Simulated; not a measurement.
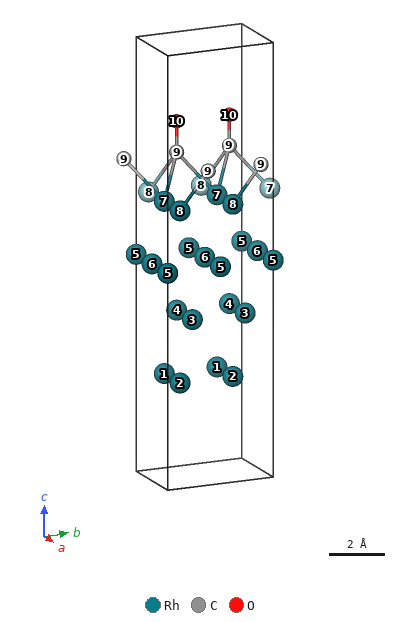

*The input geometry (ball-and-stick view of the 1 × 2 repeat of the cell, with the vacuum cut short, seen slightly off an axis; neighbours outside the cell are drawn fainter; atoms are numbered from 1 in the order of the input). An atom can appear more than once, as a periodic image.*

# Geometry relaxation of Rh8CO (part 1 of 3)

- system: Rh8CO (slab, 10 atoms in the cell)
- method: DFT LDA, scalar-relativistic, plane waves, PAW, no spin polarisation

The structure derives from an entry of the Crystallography Open Database. The input holds or restrains some coordinates. Forces given for the steps count only the free coordinates. Figures and captions count atoms from 1; the log counts them from 0 in places.

The input:
```yaml
crystal:
  lattice:
    - [5.3085184768, 0.0, 0.0]
    - [-1.3271296192, 2.2986559287, 0.0]
    - [0.0, 0.0, 26.6515807791]
  atoms:
    - { symbol: Rh, position: [0.3333333333, 0.3333333333, 0.3189304256] }
    - { symbol: Rh, position: [0.8333333333, 0.3333333333, 0.3189304256] }
    - { symbol: Rh, position: [0.6666666667, 0.6666666667, 0.4002461873] }
    - { symbol: Rh, position: [0.1666666667, 0.6666666667, 0.4002461873] }
    - { symbol: Rh, position: [-1.22e-08, -1.22e-08, 0.4800688037] }
    - { symbol: Rh, position: [0.4999999878, -1.22e-08, 0.4800688037] }
    - { symbol: Rh, position: [0.3333333168, 0.3333333168, 0.5600923087] }
    - { symbol: Rh, position: [0.8333333168, 0.3333333168, 0.5600923087] }
    - { symbol: C, position: [0.1666666502, 0.6666666502, 0.6216271203] }
    - { symbol: O, position: [0.1666666502, 0.6666666502, 0.6647765308] }
basis:
  ecutwfc: 420
kpoints:
  mp_grid: { grid: [6, 12, 1] }
hamiltonian:
  xc: lda
scf:
  occupations: { method: gaussian, width: 0.1 }
output:
  forces: true
  eigenvalues: true
  write_density: true
  write_potential: true
  elf: true
  volumetric_format: npy
relax:
  adjacent_minimum: "off"
  f_tol: 0.03
  max_steps: 70
  constraints: [{ sites: [0, 1, 2, 3] }]
efield:
  axis: 3
  dipole_correction: true
```

Run as:
```bash
dft run input.yaml --threads 2 --pin off --max-ram 5120MiB --backend cpu --events-out ev --progress --plain --runs-dir out
```

Log:
```
Engine: dft, x86_64-unknown-linux-gnu
Pseudopotentials: kind: paw
Pseudopotential: Rh, paw, valence charge 17, recommended cutoff 420 eV (normal), Rh.paw
Pseudopotential: C, paw, valence charge 4, recommended cutoff 420 eV (normal), C.paw
Pseudopotential: O, paw, valence charge 6, recommended cutoff 420 eV (normal), O.paw
Functional definition: SPW92
  exchange = slater_x
  correlation = pw_c
Crystal: 10 atoms, lattice volume = 325.215 Å³
Basis set: ecut = 420 eV, 6399 PW (Γ)
Bands: 88, of which v1, the nominal top of the filled ones, is band 73 counted from 1 (72 counted from 0)
Symmetry: 2 space group operations
Space group: Pm (ITA 6), of the structure as read, at distance tolerance 6.9e-5 Å
k-points: 25 of 72 (time reversal used)
Non-local potential: Rh, projectors of the file, l = 0: 3, l = 1: 2, l = 2: 2, l = 3: 1
Non-local potential: C, projectors of the file, l = 0: 2, l = 1: 2, l = 2: 1
Non-local potential: O, projectors of the file, l = 0: 2, l = 1: 2, l = 2: 1
PAW form: soft (Blöchl's): semilocal exchange-correlation on the pseudo side does not see the compensation charge
PAW frozen core: Rh, regenerated for the run's functional, and the local potential with it (the file was generated under x = pbe(κ = 0.804, μ = 0.2195149727645171), c = pbe(β = 0.06672455060314922))
PAW frozen core: C, regenerated for the run's functional, and the local potential with it (the file was generated under x = pbe(κ = 0.804, μ = 0.2195149727645171), c = pbe(β = 0.06672455060314922))
PAW frozen core: O, regenerated for the run's functional, and the local potential with it (the file was generated under x = pbe(κ = 0.804, μ = 0.2195149727645171), c = pbe(β = 0.06672455060314922))
PAW one-centre angular grid: Rh, 590 points (default); XC on 64 Gauss nodes
PAW one-centre angular grid: C, 110 points (default); XC on 64 Gauss nodes
PAW one-centre angular grid: O, 110 points (default); XC on 64 Gauss nodes
Initial density: superposition of atomic densities (neutral atoms: chi_scale 0, normalization atom), corrected by the library's trained network
Initial wavefunctions: pseudopotential atomic-orbital guess
Functional: x = slater, c = lda
SCF iter   1: F=—  HF=-51023.115577 eV  |F-HF|=—  |Δ(HF+E_count)|=         —  Δρ=2.05e-2  dr2=1.67e1  ethr=1.77e-3  p=-0.061 e·Å  D=-3.40e-2 V/Å  ΔV_dip=0.91 eV  dr2_dipole=5.46e0  V_vac-E_F(+/−)=6.28/5.37 eV  ⟨swp⟩=8.0  Hψ=9943  notcnv=0  defer=27
efield: sawtooth ramp at fractional position 0.9419 (placed from the atoms, in the widest stretch of the axis that holds none; the zero of the levels goes with the place), width 0.1000; the density the first Hamiltonian is built on has a dipole p = -0.061 e·Å; the dipole correction subtracts the counter field D = -3.40e-2 V/Å, which shifts the + side's vacuum level by +0.91 eV against the − side's; the planar-averaged density in the ramp window peaks in size at 3.1e-5 e/Å³
preconditioner: auto → LDOS  [metal: Δε(μ)=0.003 eV  Ē_g=6.796 eV  σ=0.100 eV  W_gap=0.02  n_scr=60 (ndim 8)  ℏωp=18.6 eV  f_vac=0.580  D(μ)=11.14/eV (n_scr^D=68)  β→1.0]
SCF iter   2: F=—  HF=-51022.937027 eV  |F-HF|=—  |Δ(HF+E_count)|=   1.79e-1  Δρ=8.65e-3  dr2=5.60e-1  ethr=1.77e-3  p=-0.074 e·Å  D=-4.12e-2 V/Å  ΔV_dip=1.10 eV  dr2_dipole=7.07e-2  V_vac-E_F(+/−)=6.62/5.52 eV  ⟨swp⟩=2.0  Hψ=2746  notcnv=0  defer=145
SCF iter   3: F=—  HF=-51022.917436 eV  |F-HF|=—  |Δ(HF+E_count)|=   1.96e-2  Δρ=3.71e-3  dr2=1.20e-1  ethr=3.84e-4  p=-0.071 e·Å  D=-3.94e-2 V/Å  ΔV_dip=1.05 eV  dr2_dipole=2.85e-2  V_vac-E_F(+/−)=6.57/5.52 eV  ⟨swp⟩=2.0  Hψ=3207  notcnv=0  defer=145
SCF iter   4: F=—  HF=-51022.910441 eV  |F-HF|=—  |Δ(HF+E_count)|=   7.00e-3  Δρ=9.51e-4  dr2=2.17e-2  ethr=8.21e-5  p=-0.073 e·Å  D=-4.05e-2 V/Å  ΔV_dip=1.08 eV  dr2_dipole=5.23e-3  V_vac-E_F(+/−)=6.60/5.52 eV  ⟨swp⟩=2.0  Hψ=2847  notcnv=0  defer=145
SCF iter   5: F=—  HF=-51022.910634 eV  |F-HF|=—  |Δ(HF+E_count)|=   1.94e-4  Δρ=4.10e-4  dr2=2.38e-3  ethr=1.48e-5  p=-0.073 e·Å  D=-4.04e-2 V/Å  ΔV_dip=1.08 eV  dr2_dipole=9.77e-5  V_vac-E_F(+/−)=6.61/5.53 eV  ⟨swp⟩=2.0  Hψ=2690  notcnv=0  defer=138
SCF iter   6: F=—  HF=-51022.910614 eV  |F-HF|=—  |Δ(HF+E_count)|=   2.01e-5  Δρ=1.65e-4  dr2=2.03e-4  ethr=1.63e-6  p=-0.073 e·Å  D=-4.06e-2 V/Å  ΔV_dip=1.08 eV  dr2_dipole=4.52e-7  V_vac-E_F(+/−)=6.61/5.53 eV  ⟨swp⟩=2.0  Hψ=2909  notcnv=0  defer=136
SCF iter   7: F=-51022.910641 eV  HF=-51022.910638 eV  |F-HF|=3.04e-6  |Δ(HF+E_count)|=   2.40e-5  Δρ=5.47e-5  dr2=1.83e-5  ethr=1.54e-8  p=-0.073 e·Å  D=-4.06e-2 V/Å  ΔV_dip=1.08 eV  dr2_dipole=1.18e-6  V_vac-E_F(+/−)=6.62/5.53 eV  ⟨swp⟩=24.2  Hψ=24909  notcnv=0
SCF 1 converged in 7 iterations: F = -51022.910641 eV  dr2 = 1.83e-5
  greatest PAW one-centre occupation: 1.000 electrons in one spin orbital (limit 2), on the Rh atom at site 5 (counted from 0), in its partial waves of l = 0
relax step   1: F+E_penalty+E_count = -51022.91064115 eV  Δ(F+E_penalty+E_count) = +0.000e0 eV  max|allowed force component| = 2.569e0 eV/Å  Δτ_max = 0.0000 Å  (7 SCF iters, dr2 threshold 2.25e-5 eV, accepted)
Initial density: handed on by an earlier stage of this run
Initial wavefunctions: those handed on with the density
iter 1 solved again at ethr=8.55e-4 eV; its pass at ethr=3.10e-3 eV (dr2=1.25e0 eV) is discarded
SCF iter   1: F=—  HF=-51023.263493 eV  |F-HF|=—  |Δ(HF+E_count)|=         —  Δρ=1.06e-2  dr2=1.48e0  ethr=8.55e-4  p=-0.073 e·Å  D=-4.06e-2 V/Å  ΔV_dip=1.08 eV  dr2_dipole=5.90e-1  V_vac-E_F(+/−)=6.63/5.54 eV  ⟨swp⟩=1.4  Hψ=7554  notcnv=0  defer=135
efield: sawtooth ramp at fractional position 0.9419 (handed on by an earlier solve), width 0.1000; the density the first Hamiltonian is built on has a dipole p = -0.073 e·Å; the dipole correction subtracts the counter field D = -4.06e-2 V/Å, which shifts the + side's vacuum level by +1.08 eV against the − side's; the planar-averaged density in the ramp window peaks in size at 2.2e-6 e/Å³
eigensolver tolerance schedule calibrated: the retry pair's looser diagonalisation under-reported the residual by θ = 0.15 (0.28/decade); ethr = c·dr2/N_el runs at the constant in force after the calibration composes with the one it found (an armed cap, an earlier calibration), c = 1.3e-2
preconditioner: auto → LDOS  [metal: Δε(μ)=0.005 eV  Ē_g=6.791 eV  σ=0.100 eV  W_gap=0.03  n_scr=60 (ndim 8)  ℏωp=18.6 eV  f_vac=0.581  D(μ)=12.66/eV (n_scr^D=82)  β→1.0]
SCF iter   2: F=—  HF=-51023.222663 eV  |F-HF|=—  |Δ(HF+E_count)|=   4.08e-2  Δρ=6.28e-3  dr2=1.39e-1  ethr=1.33e-4  p=-0.091 e·Å  D=-5.05e-2 V/Å  ΔV_dip=1.35 eV  dr2_dipole=5.36e-4  V_vac-E_F(+/−)=6.87/5.52 eV  ⟨swp⟩=3.0  Hψ=4709  notcnv=0  defer=135
SCF iter   3: F=—  HF=-51023.207759 eV  |F-HF|=—  |Δ(HF+E_count)|=   1.49e-2  Δρ=3.05e-3  dr2=5.34e-2  ethr=1.26e-5  p=-0.093 e·Å  D=-5.17e-2 V/Å  ΔV_dip=1.38 eV  dr2_dipole=1.71e-3  V_vac-E_F(+/−)=6.90/5.53 eV  ⟨swp⟩=3.1  Hψ=5456  notcnv=0  defer=127
SCF iter   4: F=—  HF=-51023.197293 eV  |F-HF|=—  |Δ(HF+E_count)|=   1.05e-2  Δρ=1.05e-3  dr2=5.65e-3  ethr=4.83e-6  p=-0.094 e·Å  D=-5.22e-2 V/Å  ΔV_dip=1.39 eV  dr2_dipole=8.41e-4  V_vac-E_F(+/−)=6.92/5.53 eV  ⟨swp⟩=3.0  Hψ=4022  notcnv=0  defer=127
SCF iter   5: F=—  HF=-51023.196708 eV  |F-HF|=—  |Δ(HF+E_count)|=   5.84e-4  Δρ=2.91e-4  dr2=8.47e-4  ethr=5.11e-7  p=-0.094 e·Å  D=-5.23e-2 V/Å  ΔV_dip=1.39 eV  dr2_dipole=1.80e-4  V_vac-E_F(+/−)=6.92/5.53 eV  ⟨swp⟩=3.0  Hψ=4353  notcnv=0  defer=127
SCF iter   6: F=—  HF=-51023.196730 eV  |F-HF|=—  |Δ(HF+E_count)|=   2.23e-5  Δρ=1.07e-4  dr2=1.12e-4  ethr=7.65e-8  p=-0.094 e·Å  D=-5.25e-2 V/Å  ΔV_dip=1.40 eV  dr2_dipole=6.77e-6  V_vac-E_F(+/−)=6.93/5.53 eV  ⟨swp⟩=2.3  Hψ=3905  notcnv=0  defer=127
SCF iter   7: F=-51023.196750 eV  HF=-51023.196748 eV  |F-HF|=1.53e-6  |Δ(HF+E_count)|=   1.78e-5  Δρ=4.06e-5  dr2=8.12e-6  ethr=9.04e-9  p=-0.095 e·Å  D=-5.26e-2 V/Å  ΔV_dip=1.40 eV  dr2_dipole=1.20e-7  V_vac-E_F(+/−)=6.93/5.53 eV  ⟨swp⟩=23.0  Hψ=24686  notcnv=0
SCF 2 converged in 7 iterations: F = -51023.196750 eV  dr2 = 8.12e-6
  greatest PAW one-centre occupation: 1.000 electrons in one spin orbital (limit 2), on the Rh atom at site 3 (counted from 0), in its partial waves of l = 0
relax step   2: F+E_penalty+E_count = -51023.19674976 eV  Δ(F+E_penalty+E_count) = -2.861e-1 eV  max|allowed force component| = 1.605e0 eV/Å  Δτ_max = 0.1082 Å  (7 SCF iters, dr2 threshold 1.00e-4 eV, accepted)
[... from here on the SCF iterations and repeated set-up lines of each step are left out, up to the last step ...]
SCF 3 converged in 6 iterations: F = -51023.246287 eV  dr2 = 3.99e-5
relax step   3: F+E_penalty+E_count = -51023.24628748 eV  Δ(F+E_penalty+E_count) = -4.954e-2 eV  max|allowed force component| = 2.748e-1 eV/Å  Δτ_max = 0.1095 Å  (6 SCF iters, dr2 threshold 1.00e-4 eV, accepted)
SCF 4 converged in 6 iterations: F = -51023.252727 eV  dr2 = 3.68e-6
relax step   4: F+E_penalty+E_count = -51023.25272726 eV  Δ(F+E_penalty+E_count) = -6.440e-3 eV  max|allowed force component| = 1.533e-1 eV/Å  Δτ_max = 0.0387 Å  (6 SCF iters, dr2 threshold 4.72e-6 eV, accepted)
SCF 5 converged in 7 iterations: F = -51023.261631 eV  dr2 = 4.32e-7
relax step   5: F+E_penalty+E_count = -51023.26163114 eV  Δ(F+E_penalty+E_count) = -8.904e-3 eV  max|allowed force component| = 1.105e-1 eV/Å  Δτ_max = 0.0572 Å  (7 SCF iters, dr2 threshold 1.47e-6 eV, accepted)
SCF 6 converged in 8 iterations: F = -51023.269539 eV  dr2 = 5.75e-8
relax step   6: F+E_penalty+E_count = -51023.26953859 eV  Δ(F+E_penalty+E_count) = -7.907e-3 eV  max|allowed force component| = 1.642e-1 eV/Å  Δτ_max = 0.0736 Å  (8 SCF iters, dr2 threshold 3.80e-6 eV, accepted)
SCF 7 converged in 5 iterations: F = -51023.272064 eV  dr2 = 2.67e-6
relax step   7: F+E_penalty+E_count = -51023.27206448 eV  Δ(F+E_penalty+E_count) = -2.526e-3 eV  max|allowed force component| = 8.526e-2 eV/Å  Δτ_max = 0.0124 Å  (5 SCF iters, dr2 threshold 1.40e-5 eV, accepted)
SCF 8 converged in 7 iterations: F = -51023.276837 eV  dr2 = 6.12e-7
relax step   8: F+E_penalty+E_count = -51023.27683727 eV  Δ(F+E_penalty+E_count) = -4.773e-3 eV  max|allowed force component| = 4.551e-2 eV/Å  Δτ_max = 0.0588 Å  (7 SCF iters, dr2 threshold 1.96e-6 eV, accepted)
SCF 9 converged in 8 iterations: F = -51023.279527 eV  dr2 = 4.27e-8
relax step   9: F+E_penalty+E_count = -51023.27952659 eV  Δ(F+E_penalty+E_count) = -2.689e-3 eV  max|allowed force component| = 4.416e-2 eV/Å  Δτ_max = 0.0538 Å  (8 SCF iters, accepted)
SCF 10 converged in 9 iterations: F = -51023.274566 eV  dr2 = 1.68e-8
relax step  10: F+E_penalty+E_count = -51023.27456620 eV  Δ(F+E_penalty+E_count) = +4.960e-3 eV  max|allowed force component| = 2.305e-1 eV/Å  Δτ_max = 0.1951 Å  (9 SCF iters, rejected (line search))
SCF 11 converged in 10 iterations: F = -51023.283356 eV  dr2 = 1.63e-9
relax step  11: F+E_penalty+E_count = -51023.28335611 eV  Δ(F+E_penalty+E_count) = -3.830e-3 eV  max|allowed force component| = 2.143e-2 eV/Å  Δτ_max = 0.0975 Å  (10 SCF iters, accepted)
SCF 12 converged in 8 iterations: F = -51023.286026 eV  dr2 = 5.76e-8
relax step  12: F+E_penalty+E_count = -51023.28602608 eV  Δ(F+E_penalty+E_count) = -2.670e-3 eV  max|allowed force component| = 4.703e-2 eV/Å  Δτ_max = 0.0975 Å  (8 SCF iters, accepted)
SCF 13 converged in 8 iterations: F = -51023.289241 eV  dr2 = 7.81e-8
relax step  13: F+E_penalty+E_count = -51023.28924084 eV  Δ(F+E_penalty+E_count) = -3.215e-3 eV  max|allowed force component| = 4.958e-2 eV/Å  Δτ_max = 0.1463 Å  (8 SCF iters, accepted)
SCF 14 converged in 7 iterations: F = -51023.292329 eV  dr2 = 3.06e-7
relax step  14: F+E_penalty+E_count = -51023.29232903 eV  Δ(F+E_penalty+E_count) = -3.088e-3 eV  max|allowed force component| = 2.926e-1 eV/Å  Δτ_max = 0.1940 Å  (7 SCF iters, dr2 threshold 2.46e-6 eV, accepted)
SCF 15 converged in 6 iterations: F = -51023.294340 eV  dr2 = 2.43e-6
relax step  15: F+E_penalty+E_count = -51023.29433970 eV  Δ(F+E_penalty+E_count) = -2.011e-3 eV  max|allowed force component| = 1.571e-1 eV/Å  Δτ_max = 0.1950 Å  (6 SCF iters, dr2 threshold 8.56e-5 eV, accepted)
SCF 16 converged in 8 iterations: F = -51023.292775 eV  dr2 = 6.71e-8
relax step  16: F+E_penalty+E_count = -51023.29277540 eV  Δ(F+E_penalty+E_count) = +1.564e-3 eV  max|allowed force component| = 6.321e-1 eV/Å  Δτ_max = 0.1835 Å  (8 SCF iters, dr2 threshold 7.11e-6 eV, rejected (line search))
SCF 17 converged in 8 iterations: F = -51023.296553 eV  dr2 = 4.70e-8
relax step  17: F+E_penalty+E_count = -51023.29655335 eV  Δ(F+E_penalty+E_count) = -2.214e-3 eV  max|allowed force component| = 1.155e-1 eV/Å  Δτ_max = 0.0895 Å  (8 SCF iters, accepted)
SCF 18 converged in 6 iterations: F = -51023.297161 eV  dr2 = 1.18e-6
relax step  18: F+E_penalty+E_count = -51023.29716071 eV  Δ(F+E_penalty+E_count) = -6.074e-4 eV  max|allowed force component| = 1.692e-1 eV/Å  Δτ_max = 0.0975 Å  (6 SCF iters, dr2 threshold 3.85e-6 eV, accepted)
SCF 19 converged in 5 iterations: F = -51023.297690 eV  dr2 = 1.16e-5
relax step  19: F+E_penalty+E_count = -51023.29769038 eV  Δ(F+E_penalty+E_count) = -5.297e-4 eV  max|allowed force component| = 2.011e-1 eV/Å  Δτ_max = 0.0604 Å  (5 SCF iters, dr2 threshold 1.55e-5 eV, accepted)
SCF 20 converged in 6 iterations: F = -51023.299057 eV  dr2 = 2.08e-6
relax step  20: F+E_penalty+E_count = -51023.29905664 eV  Δ(F+E_penalty+E_count) = -1.366e-3 eV  max|allowed force component| = 4.938e-2 eV/Å  Δτ_max = 0.1527 Å  (6 SCF iters, dr2 threshold 4.05e-5 eV, accepted)
SCF 21 converged in 8 iterations: F = -51023.300808 eV  dr2 = 5.02e-8
relax step  21: F+E_penalty+E_count = -51023.30080809 eV  Δ(F+E_penalty+E_count) = -1.751e-3 eV  max|allowed force component| = 2.444e-1 eV/Å  Δτ_max = 0.1954 Å  (8 SCF iters, accepted)
SCF 22 converged in 7 iterations: F = -51023.305045 eV  dr2 = 7.79e-7
relax step  22: F+E_penalty+E_count = -51023.30504459 eV  Δ(F+E_penalty+E_count) = -4.236e-3 eV  max|allowed force component| = 3.705e-1 eV/Å  Δτ_max = 0.1949 Å  (7 SCF iters, dr2 threshold 3.73e-6 eV, accepted)
SCF 23 converged in 6 iterations: F = -51023.313979 eV  dr2 = 2.57e-5
relax step  23: F+E_penalty+E_count = -51023.31397940 eV  Δ(F+E_penalty+E_count) = -8.935e-3 eV  max|allowed force component| = 3.612e-1 eV/Å  Δτ_max = 0.1962 Å  (6 SCF iters, dr2 threshold 1.00e-4 eV, accepted)
SCF 24 converged in 5 iterations: F = -51023.315284 eV  dr2 = 6.77e-5
relax step  24: F+E_penalty+E_count = -51023.31528357 eV  Δ(F+E_penalty+E_count) = -1.304e-3 eV  max|allowed force component| = 1.920e-1 eV/Å  Δτ_max = 0.1228 Å  (5 SCF iters, dr2 threshold 1.00e-4 eV, accepted)
SCF 25 converged in 6 iterations: F = -51023.319264 eV  dr2 = 3.81e-6
relax step  25: F+E_penalty+E_count = -51023.31926424 eV  Δ(F+E_penalty+E_count) = -3.981e-3 eV  max|allowed force component| = 8.081e-2 eV/Å  Δτ_max = 0.0825 Å  (6 SCF iters, dr2 threshold 1.04e-5 eV, accepted)
SCF 26 converged in 6 iterations: F = -51023.319640 eV  dr2 = 4.52e-7
relax step  26: F+E_penalty+E_count = -51023.31963958 eV  Δ(F+E_penalty+E_count) = -3.753e-4 eV  max|allowed force component| = 1.676e-2 eV/Å  Δτ_max = 0.0194 Å  (6 SCF iters, dr2 threshold 1.16e-6 eV, accepted)
iter 1 solved again at ethr=3.09e-10 eV; its pass at ethr=3.10e-3 eV (dr2=4.51e-7 eV) is discarded
SCF iter   1: F=—  HF=-51023.319640 eV  |F-HF|=—  |Δ(HF+E_count)|=         —  Δρ=7.39e-6  dr2=4.52e-7  ethr=3.09e-10  p=-0.112 e·Å  D=-6.22e-2 V/Å  ΔV_dip=1.66 eV  dr2_dipole=1.85e-8  V_vac-E_F(+/−)=7.17/5.52 eV  ⟨swp⟩=1.0  Hψ=5300  notcnv=0
efield: sawtooth ramp at fractional position 0.9419 (handed on by an earlier solve), width 0.1000; the density the first Hamiltonian is built on has a dipole p = -0.112 e·Å; the dipole correction subtracts the counter field D = -6.22e-2 V/Å, which shifts the + side's vacuum level by +1.66 eV against the − side's; the planar-averaged density in the ramp window peaks in size at 8.1e-7 e/Å³
preconditioner: auto → LDOS  [metal: Δε(μ)=0.031 eV  Ē_g=6.838 eV  σ=0.100 eV  W_gap=0.17  n_scr=60 (ndim 8)  ℏωp=18.6 eV  f_vac=0.582  D(μ)=11.78/eV (n_scr^D=76)  β→1.0]
SCF iter   2: F=—  HF=-51023.319640 eV  |F-HF|=—  |Δ(HF+E_count)|=   3.84e-7  Δρ=6.36e-6  dr2=3.51e-7  ethr=3.09e-10  p=-0.112 e·Å  D=-6.22e-2 V/Å  ΔV_dip=1.66 eV  dr2_dipole=2.73e-8  V_vac-E_F(+/−)=7.17/5.52 eV  ⟨swp⟩=2.0  Hψ=3036  notcnv=0
SCF iter   3: F=-51023.319640 eV  HF=-51023.319640 eV  |F-HF|=2.34e-8  |Δ(HF+E_count)|=   5.82e-8  Δρ=2.46e-6  dr2=7.06e-8  ethr=6.85e-11  p=-0.112 e·Å  D=-6.22e-2 V/Å  ΔV_dip=1.66 eV  dr2_dipole=3.57e-9  V_vac-E_F(+/−)=7.17/5.52 eV  ⟨swp⟩=11.6  Hψ=19090  notcnv=0
SCF 27 converged in 3 iterations: F = -51023.319640 eV  dr2 = 7.06e-8
relax step  27: F+E_penalty+E_count = -51023.31963992 eV  Δ(F+E_penalty+E_count) = -3.402e-7 eV  max|allowed force component| = 1.676e-2 eV/Å  Δτ_max = 0.0000 Å  (3 SCF iters, accepted)
```

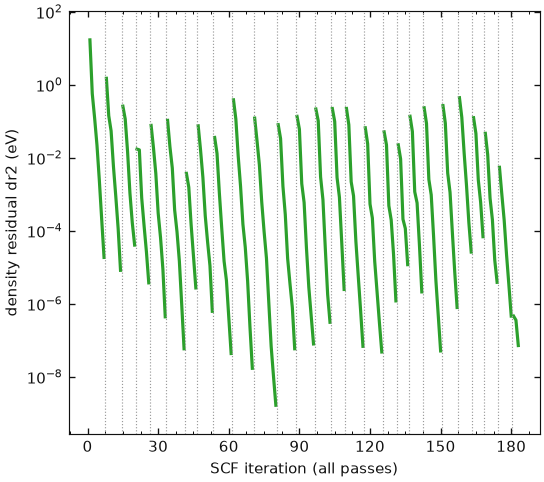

*Convergence of the self-consistent field: density residual dr2 against the SCF iteration. The dotted lines part the SCF passes of the relaxation: geometry steps, rejected trials and re-solves on a re-selected basis.*

The 27 passes take 3 to 10 iterations each, 183 in all.

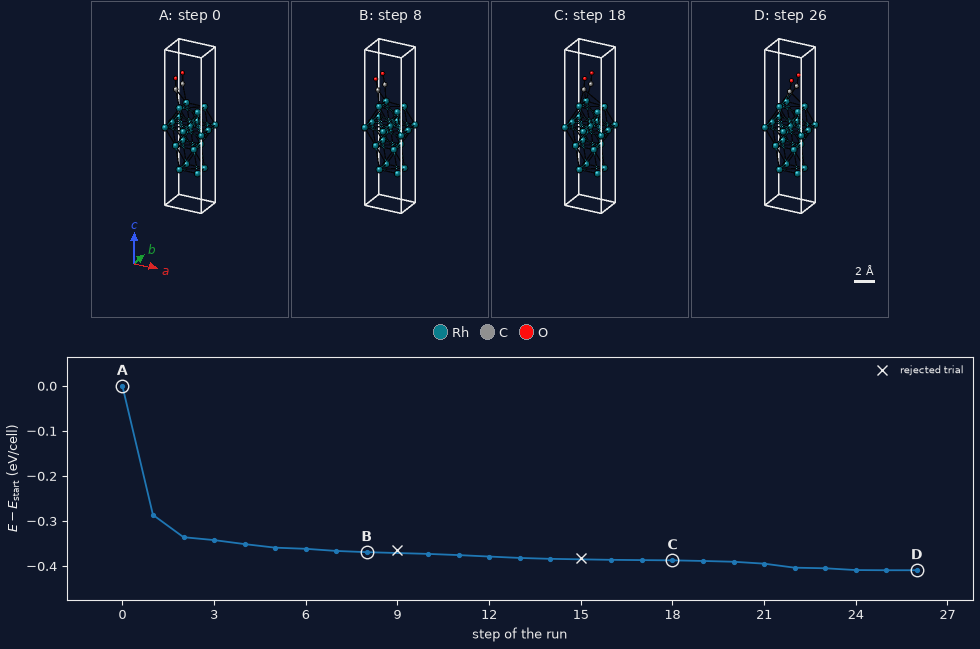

*Frames of the restrained relaxation (ball-and-stick view of the 1 × 2 repeat of the cell, with the vacuum cut short, seen slightly off an axis) above the curves, on which the letters mark them (the first geometry is step 0 here and step 1 in the log).*

Timing: the LDA relaxation behind this (10 atoms in its input) took 13 min (wall time) on 2 threads of Intel Xeon Platinum 8488C (Sapphire Rapids), with a peak memory of 1.1 GiB. The host was shared with other jobs. The program was a development build.
